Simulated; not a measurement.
# Infrared lines of LiBr

LiBr, hexagonal, space group P6₃mc (No. 186); a = 4.046 Å and c = 6.483 Å. The modes were computed with LDA by density-functional perturbation theory on 2 × 2 × 2 wavevectors (a plane-wave cutoff of 420 eV and 10 × 10 × 6 k-points), at the computed lattice constants. Each line is drawn with a width of 10 cm⁻¹, chosen for the plot; the lines are those of transverse modes, and the longitudinal ones of polar modes lie higher.

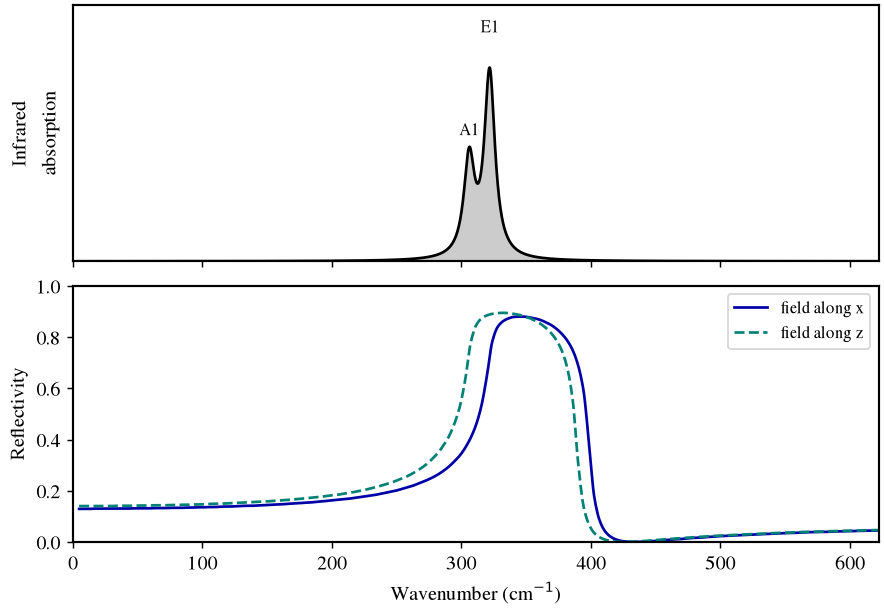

The primitive cell has four atoms, so there are 9 optical modes at the zone centre; they fall on six frequencies. In the infrared spectrum the E1 mode at 322.0 cm⁻¹ is the strongest. With the field along x more than 80 % of the light is reflected from about 325 to 380 cm⁻¹: the reststrahlen band. The reflectivity treats each mode as an oscillator whose damping is assumed to be 2 % of its frequency.

| frequency (cm⁻¹) | modes | infrared (strongest = 100) |
| --- | --- | --- |
| 42.0 | 2 | 0 |
| 115.6 | 1 | 0 |
| 306.2 | 1 | 53 |
| 319.0 | 2 | 0 |
| 322.0 | 2 | 100 |
| 357.7 | 1 | 0 |

LiBr normally takes another structure (Fm3̄m).

The run (DFPT phonons, LDA, LiBr, 4 atoms, k-mesh 10×10×6, cutoff 420 eV, q-mesh 2×2×2) took 2.8 min on 4 threads of Arm Neoverse V1, shared host.
